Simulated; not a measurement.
# Si_O in Al2O3 (R-3c): charge-transition levels and formation energies

Charge states of Si_O in Al2O3 (R-3c), set against the band edges. Model: a cell of 80 host atoms with 1 O taken out and 1 Si put in.

Method: place-levels on PBEsol runs: charge-transition levels and formation energies with image-charge correction and potential alignment at the atomic sites; PAW set soft_1.

The experiments to compare with:

“Multi-petahertz electron interference in Cr:Al2O3 solid-state material” (2018, pmc:5906618) quotes from earlier work for Al2O3, alpha (corundum) (high-purity reference sample): band gap (optical band gap of host from absorption) 8.7 eV [literature value quoted for a high-purity sample; optical absorption edge, temperature …].

## Step 1: Set-up

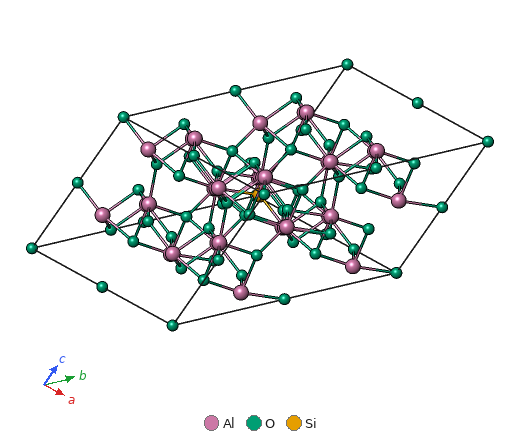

Start, viewed slightly off an axis; aluminium pink, oxygen teal, silicon orange. Bonds to atoms that aren't drawn are left out. Some periodic images of atoms are drawn too.

The cell holds 80 atoms: 32 Al, 47 O and 1 Si. Its edges and angles: a = 10.278 Å, b = 10.278 Å, c = 10.278 Å, α = 55.3°, β = 55.3°, γ = 55.3°. It derives from Al2O3 (space group R-3c). Nearest the centre at fractional (0.625, 0.278, 0.472): Si49 at 0.00 Å, Al2 at 1.86 Å, Al41 at 1.86 Å, Al53 at 1.97 Å, Al54 at 1.97 Å, O16 at 2.53 Å, O80 at 2.53 Å, O58 at 2.62 Å.

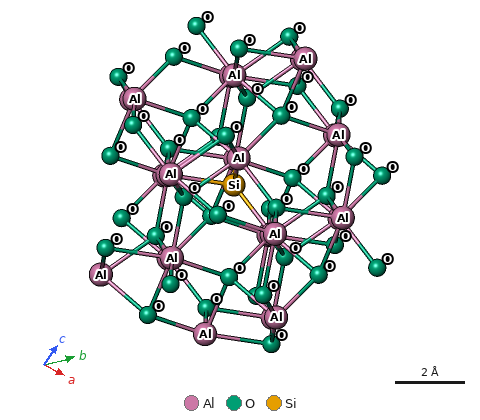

The atoms within 5 Å of the centre.

As a file:

```xyz
80
Lattice="4.7733 2.7559 8.6752 -4.7733 2.7559 8.6752 0.0000 -5.5117 8.6752" Properties=species:S:1:pos:R:3 pbc="T T T"
Al    0.0000    0.0000    8.4317
Al    0.0000    0.0000   11.0876
Al    0.0000    0.0000    1.9253
Al    0.0000    0.0000    4.5811
O     0.9268   -1.3779    5.4220
O     1.6567    0.1137    7.5908
O    -1.6567   -0.1137    5.4220
O     0.7299    1.4916    5.4220
O    -0.7299   -1.4916    7.5908
O    -0.9268    1.3779    7.5908
Al    0.0000   -2.7559   12.7694
Al    0.0000   -2.7559   15.4252
Al    0.0000   -2.7559    6.2629
Al    0.0000   -2.7559    8.9188
O     0.9268   -4.1338    9.7597
O     1.6567   -2.6422   11.9285
O    -1.6567   -2.8696    9.7597
O     0.7299   -1.2642    9.7597
O    -0.7299   -4.2475   11.9285
O    -0.9268   -1.3779   11.9285
Al   -2.3867    1.3779   12.7694
Al   -2.3867    1.3779   15.4252
Al   -2.3867    1.3779    6.2629
Al   -2.3867    1.3779    8.9188
O    -1.4598    0.0000    9.7597
O    -0.7299    1.4916   11.9285
O    -4.0434    1.2642    9.7597
O    -1.6567    2.8696    9.7597
O    -3.1166   -0.1137   11.9285
O    -3.3135    2.7559   11.9285
Al   -2.3867   -1.3779   17.1070
Al   -2.3867   -1.3779   19.7628
Al   -2.3867   -1.3779   10.6005
Al   -2.3867   -1.3779   13.2564
O    -1.4598   -2.7559   14.0973
O    -0.7299   -1.2642   16.2661
O    -4.0434   -1.4916   14.0973
O    -1.6567    0.1137   14.0973
O    -3.1166   -2.8696   16.2661
O    -3.3135    0.0000   16.2661
Al    2.3867    1.3779   12.7694
Al    2.3867    1.3779   15.4252
Al    2.3867    1.3779    6.2629
Al    2.3867    1.3779    8.9188
O     3.3135    0.0000    9.7597
O     4.0434    1.4916   11.9285
O     0.7299    1.2642    9.7597
O     3.1166    2.8696    9.7597
Si    1.6567   -0.1137   11.9285
O     1.4598    2.7559   11.9285
Al    2.3867   -1.3779   17.1070
Al    2.3867   -1.3779   19.7628
Al    2.3867   -1.3779   10.6005
Al    2.3867   -1.3779   13.2564
O     3.3135   -2.7559   14.0973
O     4.0434   -1.2642   16.2661
O     0.7299   -1.4916   14.0973
O     3.1166    0.1137   14.0973
O     1.6567   -2.8696   16.2661
O     1.4598    0.0000   16.2661
Al    0.0000    2.7559   17.1070
Al    0.0000    2.7559   19.7628
Al    0.0000    2.7559   10.6005
Al    0.0000    2.7559   13.2564
O     0.9268    1.3779   14.0973
O     1.6567    2.8696   16.2661
O    -1.6567    2.6422   14.0973
O     0.7299    4.2475   14.0973
O    -0.7299    1.2642   16.2661
O    -0.9268    4.1338   16.2661
Al    0.0000    0.0000   21.4446
Al    0.0000    0.0000   24.1004
Al    0.0000    0.0000   14.9382
Al    0.0000    0.0000   17.5940
O     0.9268   -1.3779   18.4349
O     1.6567    0.1137   20.6037
O    -1.6567   -0.1137   18.4349
O     0.7299    1.4916   18.4349
O    -0.7299   -1.4916   20.6037
O    -0.9268    1.3779   20.6037
```

Screening for the image-charge correction: ε∞ = (3.29, 3.29, 3.26), ε0 = (9.66, 9.66, 11.75), from a response run on this crystal (DFPT, PBEsol) at that run's own cell.

The cell's shortest repeat is 9.5 Å.

## Step 2: What was run first

A transition level is the Fermi level at which two charge states cost the same, so each charge needs its own total energy, at its own relaxed structure.

Each atom starts 0.05 Å or so off its site in a random direction: a symmetric start keeps its symmetry, and would miss off-centre moves and Jahn–Teller distortions. Forces are taken at one point at (¼, ¼, ¼). The cell holds 2 electrons more than the neutral one, with a uniform background that keeps it neutral on the whole.

The sampling was tested on the host first: at the k-points planned (1x1x1 shifted 0.25 0.25 0.25) its energy lies 0.004 eV an atom from the dense-mesh value, under the bound of 0.02 eV set for this test; that bounds the host's error, not the defect's.

One state's input; the others differ in charge, spin, start and seed, and in occupations where the table says so.

Input file qm2.relax/input.yaml:

```yaml
crystal:
  lattice:
    - [2.38665266, 1.37793456, 4.33762254]
    - [-2.38665266, 1.37793456, 4.33762254]
    - [0.0, -2.75586912, 4.33762254]
  atoms:
    - { symbol: Al, position: [0.6479532, 0.6479532, 0.6479532] }
    - { symbol: Al, position: [0.8520468, 0.8520468, 0.8520468] }
    - { symbol: Al, position: [0.1479532, 0.1479532, 0.1479532] }
    - { symbol: Al, position: [0.3520468, 0.3520468, 0.3520468] }
    - { symbol: O, position: [0.44416831, 0.05583169, 0.75] }
    - { symbol: O, position: [0.94416831, 0.25, 0.55583169] }
    - { symbol: O, position: [0.05583169, 0.75, 0.44416831] }
    - { symbol: O, position: [0.75, 0.44416831, 0.05583169] }
    - { symbol: O, position: [0.25, 0.55583169, 0.94416831] }
    - { symbol: O, position: [0.55583169, 0.94416831, 0.25] }
  supercell: [2, 2, 2]
  defects: [{ substitution: { at: 48, symbol: Si } }]
total_charge: -2
basis:
  ecutwfc: 420
  xc_grid: 2
hamiltonian:
  xc: pbesol
  pseudopotentials: { kind: paw, paw: { folder: soft_1 }, xc_functional: pbe }
kpoints:
  mp_grid: { grid: [1, 1, 1], shift: [0.25, 0.25, 0.25] }
scf:
  occupations: { method: fixed }
  max_iter: 80
output:
  forces: true
  charged_corrections: { epsilon: [3.29, 3.29, 3.26], static_epsilon: [9.66, 9.66, 11.75] }
relax:
  f_tol: 0.02
  max_steps: 80
  random_displacement: { amplitude: 0.05, seed: 8097 }
checkpoint:
  write: "../qm2.relax.run"
  compress: false
  write_wavefunctions: true
  write_every: 100000
```

Started as:

```
$ dft run input.yaml --threads 4 --pin off --max-ram 7536MiB --backend cpu --events-out ev --progress --plain --runs-dir out
```

The relaxed structure is kept and the sampling changed to a 2×2×2 shifted mesh.

The run of this state that the levels use, under PBEsol:

Input file qm2.point/input.yaml:

```yaml
crystal:
  checkpoint: "../qm2.relax.run"
  host: checkpoint
total_charge: -2
basis:
  ecutwfc: 420
  xc_grid: 2
hamiltonian:
  xc: pbesol
  pseudopotentials: { kind: paw, paw: { folder: soft_1 }, xc_functional: pbe }
kpoints:
  mp_grid: { grid: [2, 2, 2], shift: [0.5, 0.5, 0.5] }
scf:
  occupations: { method: fermi_dirac, width: 0.01 }
  max_iter: 80
output:
  forces: true
  eigenvalues: true
  charged_corrections:
    epsilon: [3.29, 3.29, 3.26]
    static_epsilon: [9.66, 9.66, 11.75]
    defect_position: [0.625, 0.277916, 0.472084]
  eigenstates: { localisation: true }
  populations: true
  band_densities: [{ bands: [v1, v1] }, { bands: [c1, c1] }]
  write_density: true
  write_potential: true
  volumetric_format: npy
checkpoint:
  read: "../qm2.relax.run"
  write: "../qm2.point.run"
  compress: false
  write_wavefunctions: false
  write_every: 100000
```

Relaxations under PBEsol at one point at (¼, ¼, ¼); times on 4 threads of Intel Xeon Gold 6455B (Sapphire Rapids), shared host:

```tsv
charge	moment (μB)	occupations	outcome	steps	largest displacement against the far atoms (Å)	time
−2	0	fixed	converged	7	0.37	24 s
−1	1	fixed	converged	6	0.37	42 s
0	0	fixed	converged	9	0.39	31 s
0	2	fixed	converged	6	0.38	40 s
+1	1	fixed	converged	13	0.73	98 s
+1	3	fixed	converged	6	0.43	39 s
```

Single points under PBEsol at a 2×2×2 shifted mesh; times on 4 threads of Intel Xeon Gold 6455B (Sapphire Rapids), shared host:

```tsv
charge	moment (μB)	occupations	outcome	time
−2	0	fermi-dirac	converged	24 s
−1	1	fermi-dirac	converged	58 s
0	0	fermi-dirac	converged	24 s
0	2	fermi-dirac	converged	59 s
+1	1	fermi-dirac	converged	53 s
+1	3	fermi-dirac	converged	54 s
```

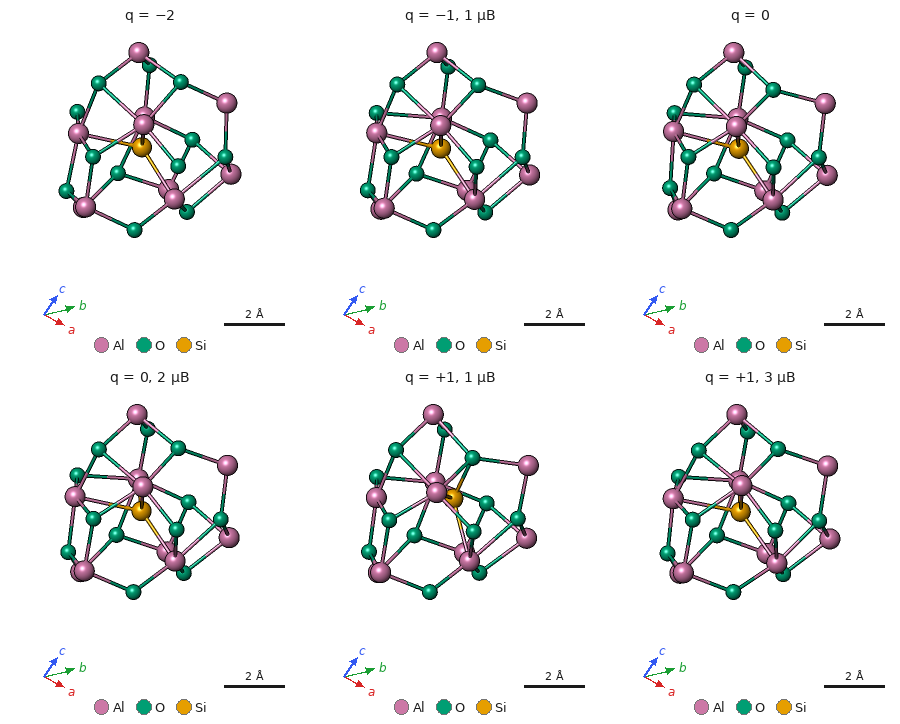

The structures near the centre after relaxation with PBEsol, by charge.

Distances (Å) from Si49 to the nearest atoms after relaxation with PBEsol:

```tsv
charge	moment (μB)	1.	2.	3.	4.	5.	6.
−2	0	Al 2.10	Al 2.10	Al 2.19	Al 2.19	O 2.83	O 2.84
−1	1	Al 2.12	Al 2.12	Al 2.23	Al 2.24	O 2.77	O 2.77
0	0	Al 2.14	Al 2.14	Al 2.28	Al 2.28	O 2.61	O 2.64
0	2	Al 2.13	Al 2.13	Al 2.30	Al 2.30	O 2.70	O 2.70
+1	1	O 1.84	Al 2.15	Al 2.23	Al 2.23	O 2.27	Al 2.59
+1	3	Al 2.19	Al 2.19	Al 2.32	Al 2.32	O 2.66	O 2.66
```

## Step 3: place-levels, PBEsol

A charged cell interacts with its images and the background, and its potential has another zero than the host's. place-levels removes the first by a point-charge model, screened by the static dielectric constant since the ions have relaxed around the charge, and the second by comparing potentials at atoms far from the defect.

The host is a run of the defect-free crystal in the same cutoffs, grids and k-points, so that basis and sampling errors cancel in part in the differences. The host is run in a cell of 10 atoms on a matching mesh. Its band edges are searched through the zone by a band path, so the gap is smaller than, or equal to, that on the mesh. Chemical potentials are energies per atom of O (O2 molecule) and Si (diamond), run with the same functional and cutoff.

Input file levels.point.yaml:

```yaml
host:
  run: host.point.run
states: [qm2.point.run, qm1_M1.point.run, q0.point.run, q0_M2.point.run, qp1_M1.point.run, qp1_M3.point.run]
geometry_from:
  qm2.point.run: qm2.relax.run
  qm1_M1.point.run: qm1_M1.relax.run
  q0.point.run: q0.relax.run
  q0_M2.point.run: q0_M2.relax.run
  qp1_M1.point.run: qp1_M1.relax.run
  qp1_M3.point.run: qp1_M3.relax.run
  host.point.run: host.relax.run
chemical_potentials:
  O:
    energy: -558.291301
    dataset: <sha256 of the dataset>
  Si:
    energy: -621.49341
    dataset: <sha256 of the dataset>
epsilon: [3.29, 3.29, 3.26]
static_epsilon: [9.66, 9.66, 11.75]
vertical:
  - { from: qm2.point.run, to: qm2.point_neutral.run }
  - { from: qm1_M1.point.run, to: qm1_M1.point_neutral.run }
  - { from: qp1_M1.point.run, to: qp1_M1.point_neutral.run }
  - { from: qp1_M3.point.run, to: qp1_M3.point_neutral.run }
```

Started as:

```
$ dft place-levels levels.point.yaml -- --threads 4 --pin off --max-ram 7536MiB
```

Numbers of over 12 decimals in the logs are rounded to 6 here.

The program printed:

```text
[... repeated set-up lines and file paths are left out, and long positions are rounded to six places ...]
(+1/0) 3.783 eV above the valence edge, 2.255 eV under the conduction edge
(0/-1) 4.399 eV above the valence edge, 1.639 eV under the conduction edge
(-1/-2) 5.262 eV above the valence edge, 0.777 eV under the conduction edge
formation energy of charge +1: +10.235 eV with the Fermi level at the valence edge
formation energy of charge 0: +14.019 eV with the Fermi level at the valence edge
formation energy of charge -1: +18.418 eV with the Fermi level at the valence edge
formation energy of charge -2: +23.679 eV with the Fermi level at the valence edge
vertical -2 to 0: no energy, since no alignment is typed
  the change from vertical[0].from (qm2.point.run) to vertical[0].to (qm2.point_neutral.run): by its potential at epsilon [3.29, 3.29, 3.26] it stands at 0.626 0.286 0.464, with an rms radius of about 1.7 Å (0.9 1.0 1.0 Å across the planes of the cell's [...]
vertical -1 to 0: no energy, since no alignment is typed
  the change from vertical[1].from (qm1_M1.point.run) to vertical[1].to (qm1_M1.point_neutral.run): by its potential at epsilon [3.29, 3.29, 3.26] it stands at 0.624 0.288 0.463, with an rms radius of about 1.6 Å (0.8 1.0 1.0 Å across the planes of the cell's [...]
vertical +1 to 0: no energy, since no alignment is typed
  the change from vertical[2].from (qp1_M1.point.run) to vertical[2].to (qp1_M1.point_neutral.run): by its potential at epsilon [3.29, 3.29, 3.26] it stands at 0.622 0.318 0.482, with an rms radius of about 2.0 Å (0.9 1.3 1.2 Å across the planes of the cell's [...]
vertical +1 to 0: no energy, since no alignment is typed
  the change from vertical[3].from (qp1_M3.point.run) to vertical[3].to (qp1_M3.point_neutral.run): by its potential at epsilon [3.29, 3.29, 3.26] it stands at 0.625 0.309 0.441, with an rms radius of about 2.2 Å (1.4 1.1 1.2 Å across the planes of the cell's [...]
  edges by pbesol, gap 6.038 eV; the host is sampled to repeats of 19.09 Å
  the defect's cells are sampled to repeats of 19.09 Å, like sampling
  charge +1: -43891.6355 eV with its correction of +0.306 eV, at epsilon [9.66, 9.66, 11.75], aligned at sites: +0.0770 eV, mean over 29 atomic sites at or beyond 4.77 Å from the defect at [0.6250, 0.2779, 0.4721], with +0.000000 for the charge's moments and [...]
  charge 0: +0.000 eV for its dipole among its images, +0.000 omitted
  charge -1: -43868.4425 eV with its correction of +0.097 eV, at epsilon [9.66, 9.66, 11.75], aligned at sites: +0.1315 eV, mean over 29 atomic sites at or beyond 4.77 Å from the defect at [0.6250, 0.2779, 0.4721], with +0.000000 for the charge's moments and [...]
  charge -2: -43855.6756 eV with its correction of +0.608 eV, at epsilon [9.66, 9.66, 11.75], aligned at sites: +0.1535 eV, mean over 29 atomic sites at or beyond 4.77 Å from the defect at [0.6250, 0.2779, 0.4721], with +0.000000 for the charge's moments and [...]
  charge +1: states[5] (qp1_M3.point.run) stands 1.258 eV higher, with a moment of 3.00 μB against 1.00
  charge 0: states[3] (q0_M2.point.run) stands 0.321 eV higher, with a moment of 2.00 μB against 0.00
  of states[4] (qp1_M1.point.run): its alignment with the host at atomic sites is doubtful: the mean over the far sites moves by +0.0520 eV from their farther parts to their nearer, more than 0.05 eV. [...]
  of states[2] (q0.point.run): its displacements don't fall off away from the defect: farther atoms stand 0.023 Å off the host's places. [...]
  of states[0] (qm2.point.run): it parts from the run that its charge is read beside by 2 carriers, of which the mean alone is read, by its potential at epsilon [3.29, 3.29, 3.26], taken for that of held ions (one typed too small widens it): that is narrow, [...]
  of states[5] (qp1_M3.point.run): it parts from the run at its places by a charge that spreads by about 1.4 Å along one vector (1.4 Å or more is wide), by its potential at epsilon [3.29, 3.29, 3.26], taken for that of held ions (one typed too small widens [...]
  of vertical[0].from (qm2.point.run): its displacements don't fall off away from the defect: farther atoms stand 0.03 Å off the host's places. [...]
  vertical[0].to (qm2.point_neutral.run): levels filled in part (TS 0.001 eV): its energy is of no whole electron's
  of vertical[0].to (qm2.point_neutral.run): its displacements don't fall off away from the defect: farther atoms stand 0.03 Å off the host's places. [...]
  of vertical[2].from (qp1_M1.point.run): its displacements don't fall off away from the defect: farther atoms stand 0.035 Å off the host's places. [...]
  of vertical[2].to (qp1_M1.point_neutral.run): its displacements don't fall off away from the defect: farther atoms stand 0.035 Å off the host's places. [...]
  of vertical[3].from (qp1_M3.point.run): its displacements don't fall off away from the defect: farther atoms stand 0.017 Å off the host's places. [...]
  vertical[3].to (qp1_M3.point_neutral.run): levels filled in part (TS 0.004 eV): its energy is of no whole electron's
  of vertical[3].to (qp1_M3.point_neutral.run): its displacements don't fall off away from the defect: farther atoms stand 0.017 Å off the host's places. [...]
```

Wall time 0.46 s (4 threads of Intel Xeon Gold 6455B (Sapphire Rapids), shared host).

[end of part 1 of 2]

[Logs are printed without paths, hosts, clocks, repeated set-up lines and the standing remarks that a program may print on its own settings, such as how far it seeks lower states.]

[Hosts, paths, dates, database ids (printed as entryN), source tags and the programs' standing remarks are cut or masked in the printed files.]

[Where a table of states has a column of steps, it counts the stored structures, which are thinned; the runs took as many ionic steps or more.]

[A defect's name tells the site on which it was built; relaxed atoms can leave that site.]

[For some hosts the program warned that the k-mesh of the response run may be too coarse for force constants and the static dielectric constant; such warnings are not shown here.]
